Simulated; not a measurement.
# Charge state +1 of C_F in MgF2 (P4_2/mnm), part 2 of 2

Aim: the structure, spin and electronic states of C_F in MgF2 (P4_2/mnm) with charge +1. The model is a cell of 72 host atoms with 1 F taken out and 1 C put in.

Plane-wave PAW DFT, PBEsol; relaxation and single points of a defect supercell at fixed charge in a uniform background.

So far: Starting point; Geometry, PBEsol.

In doubt: warnings of the run leave room for a lower electronic state (step 2), so energies may not be the lowest and differences between runs may mislead.

### Step 2. Geometry, PBEsol (continued)

Level of this step: plane-wave PAW DFT, PBEsol; relaxation of all atoms of a defect supercell at fixed charge in a uniform background; PAW set soft_1.

Step by step:

| step | energy less that of the first step (eV) | largest force component (eV/Å) |
| --- | --- | --- |
| 1 | 0.0000 | 3.4809 |
| 2 | -1.5020 | 1.8639 |
| 3 | -2.6452 | 0.4789 |
| 4 | -2.7915 | 0.6025 |
| 5 | -2.9548 | 0.6257 |
| 6 | -3.1403 | 0.5812 |
| 7 | -3.4587 | 1.0332 |
| 8 | -3.6685 | 1.3002 |
| 9 | -3.8070 | 1.1584 |
| 10 | -3.5875 | 1.1962 |
| 11 | -3.9452 | 0.1386 |
| 12 | -3.9523 | 0.0708 |
| 13 | -3.9544 | 0.0483 |
| 14 | -3.9587 | 0.0636 |
| 15 | -3.9428 | 0.3334 |
| 16 | -3.9705 | 0.0968 |
| 17 | -3.9816 | 0.1065 |
| 18 | -3.9800 | 0.1472 |
| 19 | -3.9842 | 0.0319 |
| 20 | -3.9848 | 0.0486 |
| 21 | -3.9851 | 0.0076 |

Relaxation steps 10, 15, 18 were tried and not accepted.

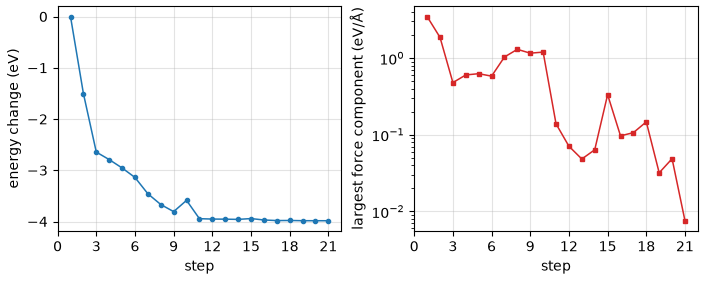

Energy and largest force along the relaxation.

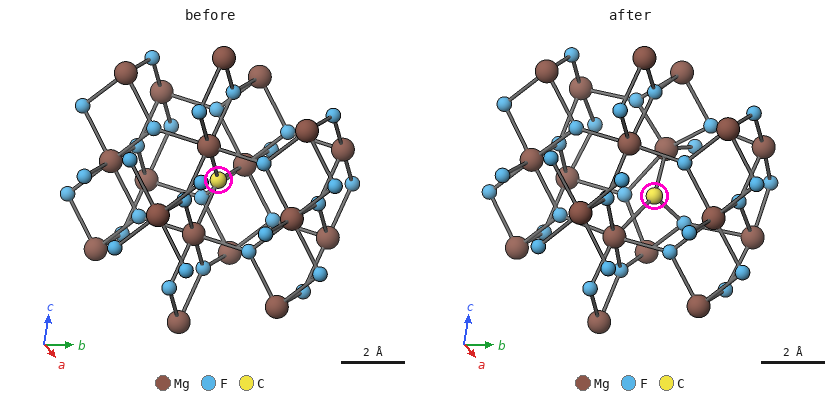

Before and after: the atoms that start within 5 Å of the centre. C28, which moves most, is ringed if it is among them.

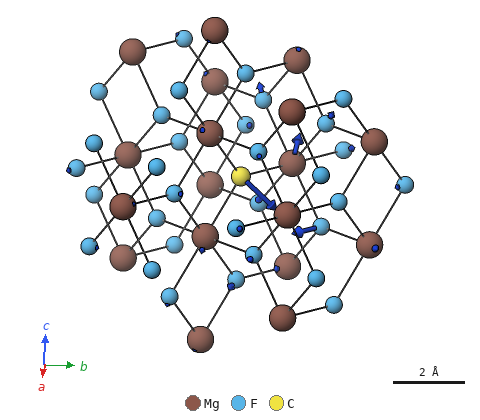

Displacements in the relaxation from the typed sites near the centre, exaggerated, the mean shift taken out; the longest in the cell stands for 0.95 Å.

The atoms that moved most (Å, from the sites as typed, ahead of the random displacement, the mean shift of all atoms taken out):

| atom | dx | dy | dz | length |
| --- | --- | --- | --- | --- |
| C28 | -0.150 | 0.673 | -0.655 | 0.951 |
| F27 | 0.414 | -0.490 | -0.019 | 0.642 |
| Mg25 | -0.379 | 0.085 | 0.342 | 0.518 |
| F35 | -0.080 | -0.067 | 0.221 | 0.245 |
| F22 | -0.066 | -0.087 | -0.161 | 0.194 |
| F33 | -0.110 | 0.081 | 0.116 | 0.179 |
| Mg44 | 0.144 | 0.068 | 0.009 | 0.160 |
| F30 | -0.088 | 0.119 | 0.006 | 0.148 |

The largest force component ends at 0.0076 eV/Å, within the tolerance of 0.02 eV/Å. The energy fell by 3.99 eV, counted from the randomly displaced start.

Neighbours of C28 at the end:

| atom | distance (Å) |
| --- | --- |
| F27 | 1.464 |
| Mg25 | 2.085 |
| Mg62 | 2.206 |
| F29 | 2.212 |
| F22 | 2.681 |
| F65 | 2.752 |
| Mg19 | 2.869 |
| F33 | 2.914 |
| F66 | 2.969 |

Among the atoms that came to bonding distance: F27–C28 1.46 Å (from 2.82).

### Step 3. Single point

The relaxed structure is kept and the sampling changed to a 2×2×2 shifted mesh. This run also reports how far each state near the gap is spread.

The sampling is now a 2×2×2 shifted mesh.

The input, qp1.point/input.yaml:

```yaml
crystal:
  checkpoint: "../qp1.relax.run"
  host: checkpoint
total_charge: 1
basis:
  ecutwfc: 420
  xc_grid: 2
hamiltonian:
  xc: pbesol
  pseudopotentials: { kind: paw, paw: { folder: soft_1 }, xc_functional: pbe }
kpoints:
  mp_grid: { grid: [2, 2, 2], shift: [0.5, 0.5, 0.5] }
scf:
  occupations: { method: fermi_dirac, width: 0.01 }
  max_iter: 100
output:
  forces: true
  eigenvalues: true
  charged_corrections:
    epsilon: [2.03, 2.03, 2.06]
    static_epsilon: [5.73, 5.73, 4.84]
    defect_position: [0.401731, 0.598269, 0.5]
  eigenstates: { localisation: true }
  populations: true
checkpoint:
  read: "../qp1.relax.run"
  write: "../qp1.point.run"
  compress: false
  write_wavefunctions: false
  write_every: 100000
```

Started as:

```console
$ dft run input.yaml --threads 8 --pin off --max-ram 15073MiB --backend cpu --events-out ev --progress --plain --runs-dir out
```

Numbers of over 12 decimals in the logs are rounded to 6 here.

What it wrote:

```text
[...]
crystal.checkpoint: the structure is that of <dir>, a `relax` run, at its step 21: its result, under pbesol at a charge of 1 e; 72 atoms read, 0 with a starting moment; crystal.structure_sha256 for this input is
[...]
Crystal: 72 atoms, lattice volume = 791.292 Å³
Basis set: ecut = 420 eV, 15483 PW (Γ), exchange–correlation on 128×128×128 points (8 copies of the dense FFT grid, shifted against one another)
Bands: 358, of which v1, the nominal top of the filled ones, is band 286 counted from 1 (285 counted from 0)
Symmetry: 1 space group operations
[...]
k-points: 4 of 8 (time reversal used)
[...]
Stability of the state it starts from, as read at its close in the unpolarized treatment: not read negative (Ritz values of 1 − χ₀K, real part plus size of imaginary part, from 1.1 to 1.6, by its mixing steps under no symmetry)
[...]
iter 1 solved again at ethr=3.20e-8 eV; its pass at ethr=3.10e-3 eV (dr2=1.83e-4 eV) is discarded
[...]
SCF iter   3: F=-83873.258548 eV  HF=-83873.258548 eV  |F-HF|=7.70e-8  |Δ(HF+E_count)|=   4.13e-7  Δρ=4.28e-6  dr2=4.33e-8  ethr=1.75e-11  ⟨swp⟩=7.5  Hψ=5804  notcnv=0
SCF 1 converged in 3 iterations: F = -83873.258548 eV  dr2 = 4.33e-8
[...]
SCF converged after 3 iterations
Free energy (F): -83873.258548 eV
[...]
Internal energy: -83873.258548 eV  (E = F + TS)
E sigma→0 (E₀):  -83873.258548 eV
Fermi energy:    6.185195 eV
[...]
--- Forces (eV/Å), atoms counted from 1 ---
  atom   1  Mg     0.00091097     0.00096232     0.00232871
  atom   2  Mg    -0.00199773    -0.00100476    -0.00065280
  [... 6 atoms left out ...]
  atom   9  F     -0.00134892     0.00045870     0.00158958
  [... 5 atoms left out ...]
  atom  15  F     -0.00013169     0.00041080    -0.00026477
  [... 9 atoms left out ...]
  atom  25  Mg     0.00293055    -0.00431308    -0.00147575
  [... 1 atom left out ...]
  atom  27  F     -0.00521748    -0.00632687     0.00562527
  atom  28  C     -0.00179985     0.00161291    -0.00676904
  atom  29  F     -0.00007955    -0.00472057     0.00038088
  [... 18 atoms left out ...]
  atom  48  F     -0.00163348     0.00090911     0.00285380
  [... 13 atoms left out ...]
  atom  62  Mg    -0.00000244     0.00259818     0.00121036
  [... 5 atoms left out ...]
  atom  68  Mg    -0.00166303     0.00352811    -0.00222809
  [... 2 atoms left out ...]
  atom  71  F     -0.00086933    -0.00081155     0.00053890
  [... 1 atom left out ...]
  max |Σ_I F_I| component: 5.67e-5 eV/Å
[...]
F Makov-Payne    = n/a  (the rows are of the electrons' constant alone; dft place-levels tells what screens the charge)
[...]
--- Band table (eV) ---
[...]
[... further k-points left out ...]
--- Löwdin populations: 72 sites ---
  site symbol       q [e]
     0     Mg      8.3423
     1     Mg      8.3423
  [... 6 atoms left out ...]
     8      F      7.7724
  [... 5 atoms left out ...]
    14      F      7.7730
  [... 9 atoms left out ...]
    24     Mg      8.3760
  [... 1 atom left out ...]
    26      F      7.3006
    27      C      4.4667
    28      F      7.6815
  [... 18 atoms left out ...]
    47      F      7.7702
  [... 13 atoms left out ...]
    61     Mg      8.3840
  [... 5 atoms left out ...]
    67     Mg      8.3355
  [... 2 atoms left out ...]
    70      F      7.7692
  [... 1 atom left out ...]
  spilling = 0.004287 (of n_electrons = 572.000000)
```

It took 20 s on 8 threads of Intel Xeon 6975P-C (Granite Rapids), shared host; peak memory 5.2 GiB; 2.5 min of CPU time.

Under PBEsol at a 2×2×2 shifted mesh the largest force component on this structure is 0.01 eV/Å.

States next to the filling edge at the first k-point, on the run's own zero (eigenstates.tsv). The participation number counts the atoms that a state is spread over, of 72; bands count from 0.

| spin | band | energy (eV) | occupation | participation | largest share on | share |
| --- | --- | --- | --- | --- | --- | --- |
| both | 280 | 1.929 | 2.00 | 26.0 | F16 | 0.08 |
| both | 281 | 1.962 | 2.00 | 27.6 | F46 | 0.07 |
| both | 282 | 1.974 | 2.00 | 25.9 | F41 | 0.08 |
| both | 283 | 2.028 | 2.00 | 17.5 | F3 | 0.11 |
| both | 284 | 2.187 | 2.00 | 33.8 | F70 | 0.06 |
| both | 285 | 5.790 | 2.00 | 2.3 | C28 | 0.65 |
| both | 286 | 6.579 | 0.00 | 1.9 | C28 | 0.72 |
| both | 287 | 9.600 | 0.00 | 7.8 | C28 | 0.30 |
| both | 288 | 9.782 | 0.00 | 63.4 | C28 | 0.04 |
| both | 289 | 10.913 | 0.00 | 59.0 | F30 | 0.04 |
| both | 290 | 11.126 | 0.00 | 56.0 | F69 | 0.04 |

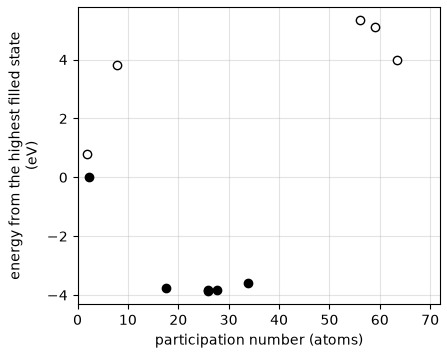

States next to the filling edge at the first k-point: energy against spread. Filled marks are occupied, open marks empty.

Under PBEsol at the first k-point of a 2×2×2 shifted mesh, the highest filled state is spread over 2 of 72 atoms, and the lowest empty one, 0.79 eV above it, is spread over 2 of 72 atoms.

Valence electrons by atom (Löwdin), nearest atoms first, with the excess over far atoms of the same element, which can also hold differences between inequivalent host sites (the log counts sites from 0):

| atom | distance from the centre (Å) | electrons | excess |
| --- | --- | --- | --- |
| C28 | 0.95 | 4.467 | - |
| Mg68 | 2.09 | 8.336 | -0.006 |
| Mg62 | 2.14 | 8.384 | 0.042 |
| Mg25 | 2.35 | 8.376 | 0.034 |
| F27 | 2.40 | 7.301 | -0.474 |
| F48 | 2.50 | 7.770 | -0.004 |
| F29 | 2.68 | 7.682 | -0.093 |
| F71 | 2.76 | 7.769 | -0.005 |

From the caveats of place-levels on the PBEsol run of this state at a 2×2×2 shifted mesh, each cut to its opening words:

- charge +1: its displacements don't fall off away from the defect: farther atoms stand 0.056 Å off the host's places

### Step 4. What came out

```
charge                                                                 : +1
total moment                                                           : none, the run has no spin polarisation
energy gained in the first finished relaxation of this state as set up : 3.99 eV, from the randomly displaced start
largest displacement from the ideal sites                              : 0.95 Å
neighbours of C28                                                      : F 1.46, Mg 2.09, Mg 2.21, F 2.21, F 2.68, F 2.75 Å
correction by place-levels, image charge and alignment (PBEsol)        : 0.39 eV
move of C28 off its site                                               : 0.95 Å
highest filled state at the first k-point                              : spread over 2 of 72 atoms
lowest empty state at the first k-point                                : 0.79 eV above it, spread over 2 of 72 atoms
```

What this shows: At charge +1 the cell relaxes by 3.99 eV from its start (a figure that depends in part on that start) in its first finished relaxation; after the last one (PBEsol) atoms stand up to 0.95 Å from the ideal sites; at the first k-point the highest filled state is spread over 2 of 72 atoms and the lowest empty one lies 0.79 eV above it. place-levels (PBEsol) holds charge +1 at 0 μB (lowest) and 2 μB (0.24 eV over the lowest), and puts (+1/0) at 2.37 eV above the valence top, with a gap of 6.89 eV. The energy fell by 3.985 eV from the randomly displaced start; against the sites as typed, C28 ends farthest off, by 0.95 Å, once the mean shift is taken out. C28 ends 0.95 Å from where it was put, so the defect's name tells the start alone. Against a neutral run at the same places, place-levels reads the difference in charge as narrow (1.18 Å where it is widest against the cell, wide from 1.61 Å); the carrier so read can be that of either run. Limits: PBEsol makes the gap too small and tends to spread out bound carriers.

[Logs are printed without paths, hosts, clocks, repeated set-up lines and the standing remarks that a program may print on its own settings, such as how far it seeks lower states.]

[Hosts, paths, dates, database ids (printed as entryN), source tags and the programs' standing remarks are cut or masked in the printed files.]

[A defect's name tells the site on which it was built; relaxed atoms can leave that site.]

[For some hosts the program warned that the k-mesh of the response run may be too coarse for force constants and the static dielectric constant; such warnings are not shown here.]
